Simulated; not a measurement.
# Where O_i (6-fold void) puts its levels in the gap of ZrO2 (P2_1/c), part 2 of 2

Charge states of O_i (6-fold void) in ZrO2 (P2_1/c), set against the band edges. Model: a cell of 96 host atoms with 1 O put in.

Place-levels on r2SCAN runs: charge-transition levels and formation energies with image-charge correction and potential alignment at the atomic sites; PAW set soft_1.

So far. Step 3 (place-levels, r2SCAN): Under r2SCAN the gap is 4.16 eV, (+1/0) 0.36, (0/−1) 2.00, (−1/−2) 1.24 eV; the steps are inverted, so the lowest state changes at (0/−2) 1.62 eV.

**4. Effect of the sampling**

The relaxations' own energies give the levels at their sampling, for comparison.

levels.relax_mesh.yaml reads:

```yaml
host:
  run: host.relax.run
states: [qm2.relax.run, qm2_M2.relax.run, qm1_M1.relax.run, q0.relax.run, q0_M2.relax.run, qp1_M1.relax.run]
chemical_potentials:
  O:
    energy: -565.989614
    dataset: <sha256 of the dataset>
```

The run is started by

```bash
dft place-levels levels.relax_mesh.yaml -- --threads 6 --pin off --max-ram 37683MiB
```

Numbers of over 12 decimals in the logs are rounded to 6 here.

The program printed:

```text
(+1/0) 0.357 eV above the valence edge, 3.801 eV under the conduction edge
[...]
formation energy of charge +1: +1.096 eV with the Fermi level at the valence edge
formation energy of charge 0: +1.453 eV with the Fermi level at the valence edge
formation energy of charge -1: +3.458 eV with the Fermi level at the valence edge
formation energy of charge -2: +4.692 eV with the Fermi level at the valence edge
  edges by r2scan, gap 4.159 eV; the host is sampled to repeats of 14.68 Å
[... the lines on each state left out ...]
```

The job ended after 0.22 s (6 threads of AMD EPYC 7R13 (Zen 3), shared host).

Levels between neighbouring charges, in eV above the valence top:

```csv
,gap (eV),(+1/0),(0/−1),(−1/−2)
"one point at (¼, ¼, ¼)",4.16,0.36,2.00,1.23
a 2×2×2 shifted mesh,4.16,0.36,2.00,1.24
```

Going from one point at (¼, ¼, ¼) to a 2×2×2 shifted mesh moves the levels that carry no band-filling term by up to 0.00 eV and formation energies against the elements by up to 0.00 eV.

**5. Placing the levels, PBEsol**

PBEsol on the same structure is run to see how far the result rests on the functional, though not on the errors that semilocal functionals share; the sampling changes too, to one point at (¼, ¼, ¼), so differences hold both changes.

qm2.pbesol/input.yaml reads:

```yaml
crystal:
  checkpoint: "../qm2.relax.run"
  host: checkpoint
total_charge: -2
basis:
  ecutwfc: 420
  xc_grid: 2
hamiltonian:
  xc: pbesol
  pseudopotentials: { kind: paw, paw: { folder: soft_1 }, xc_functional: pbe }
kpoints:
  mp_grid: { grid: [1, 1, 1], shift: [0.25, 0.25, 0.25] }
scf:
  occupations: { method: fermi_dirac, width: 0.01 }
  max_iter: 80
output:
  forces: true
  eigenvalues: true
  charged_corrections:
    epsilon: [[5.41, 0.0, 0.17], [0.0, 5.46, 0.0], [0.17, 0.0, 5.06]]
    static_epsilon: [[24.57, 0.0, 1.56], [0.0, 22.75, 0.0], [1.56, 0.0, 17.9]]
    defect_position: [0.435378, 0.017799, 0.233722]
checkpoint:
  write: "../qm2.pbesol.run"
  compress: false
  write_wavefunctions: false
  write_every: 100000
```

Run time: 2.7 s. Hardware: 1 × NVIDIA H100 80GB HBM3 with 6 threads; peak memory 1.2 GiB; 3.8 s of CPU time.

levels.pbesol.yaml reads:

```yaml
host:
  run: host.pbesol.run
states: [qm2.pbesol.run, qm2_M2.pbesol.run, qm1_M1.pbesol.run, q0.pbesol.run, q0_M2.pbesol.run, qp1_M1.pbesol.run]
geometry_from:
  qm2.pbesol.run: qm2.relax.run
  qm2_M2.pbesol.run: qm2_M2.relax.run
  qm1_M1.pbesol.run: qm1_M1.relax.run
  q0.pbesol.run: q0.relax.run
  q0_M2.pbesol.run: q0_M2.relax.run
  qp1_M1.pbesol.run: qp1_M1.relax.run
  host.pbesol.run: host.relax.run
chemical_potentials:
  O:
    energy: -558.291301
    dataset: <sha256 of the dataset>
```

The run is started by

```bash
dft place-levels levels.pbesol.yaml -- --threads 6 --pin off --max-ram 37683MiB
```

The program printed:

```text
(+1/0) 0.247 eV above the valence edge, 3.349 eV under the conduction edge
[...]
formation energy of charge +1: +0.966 eV with the Fermi level at the valence edge
formation energy of charge 0: +1.213 eV with the Fermi level at the valence edge
formation energy of charge -1: +3.099 eV with the Fermi level at the valence edge
formation energy of charge -2: +4.079 eV with the Fermi level at the valence edge
  edges by pbesol, gap 3.595 eV; the host is sampled to repeats of 14.68 Å
[... the lines on each state left out ...]
```

Elapsed: 0.38 s, on 6 threads.

Under PBEsol the gap is 3.60 eV, (+1/0) 0.25, (0/−1) 1.89, (−1/−2) 0.98 eV; the steps are inverted, so the lowest state changes at (0/−2) 1.43 eV.

**6. Cost and result**

Levels between neighbouring charges, in eV above each run's own valence top:

```
                                        gap (eV)  (+1/0)  (0/−1)  (−1/−2)  GPU time a state at this stage (restarts are quicker than cold starts)
            r2SCAN, 2×2×2 shifted mesh      4.16    0.36    2.00     1.24                                                                    24 s
PBEsol on r2SCAN structures, (¼, ¼, ¼)      3.60    0.25    1.89     0.98                                                                     5 s
```

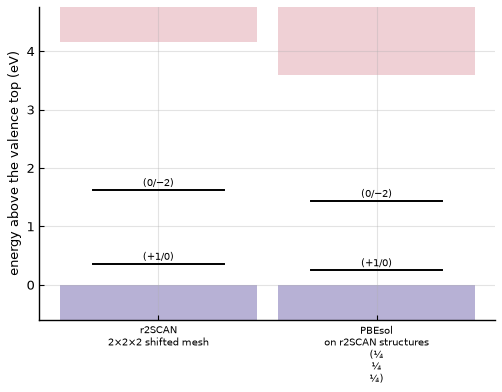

Levels between stable charges at each rung, each against its own band edges (shaded).

**7. Summary of results**

```json
{
  "gap of the host": "4.16 eV (r2SCAN)",
  "level (plus 1/0)": "0.36 eV above the valence top",
  "level (0/minus 1)": "2.00 eV above the valence top, not a change between lowest states",
  "level (minus 1/minus 2)": "1.24 eV above the valence top, not a change between lowest states",
  "level (0/minus 2)": "1.62 eV above the valence top",
  "lowest of the charges placed, just above the valence top (0.02 eV)": "+1",
  "lowest of the charges placed, just below the conduction bottom (0.02 eV)": "−2",
  "lowest formation energy at mid-gap of the charges run, elemental references": "0.53 eV"
}
```

Of the charges placed (−2, −1, 0 and +1), the lowest changes at 0.36 eV (+1/0) and 1.62 eV (0/−2) above the valence top, in a gap of 4.16 eV. (0/−2) passes over charge −1, which lies 0.38 eV above the two there; a lower structure or spin state of it, if missed, would change that. Charges above +1 and below −2 were not placed, so these runs say nothing of levels that involve them. States placed: +1 at 1 μB; 0 at 0 μB and 2 μB; −1 at 1 μB; −2 at 0 μB and 2 μB. Other spin states or structures, where not listed, weren't placed. At charge 0 the atom put in ends up to 1.3 Å from its starting place, so the name tells the start alone and the levels can join different sites. Going from one point at (¼, ¼, ¼) to a 2×2×2 shifted mesh moves the levels that carry no band-filling term by up to 0.00 eV and formation energies against the elements by up to 0.00 eV. The program doubts the alignment of potentials for at least one state, a sign that the cell is small. What this leaves open: r2SCAN makes the gap too small and tends to spread out bound carriers; where a gas molecule sets a chemical potential or the host's formation energy, its binding is uncorrected.

[Logs are printed without paths, hosts, clocks, repeated set-up lines and the standing remarks that a program may print on its own settings, such as how far it seeks lower states.]

[Hosts, paths, dates, database ids (printed as entryN), source tags and the programs' standing remarks are cut or masked in the printed files.]

[Where a table of states has a column of steps, it counts the stored structures, which are thinned; the runs took as many ionic steps or more.]

[A defect's name tells the site on which it was built; relaxed atoms can leave that site.]

[For some hosts the program warned that the k-mesh of the response run may be too coarse for force constants and the static dielectric constant; such warnings are not shown here.]
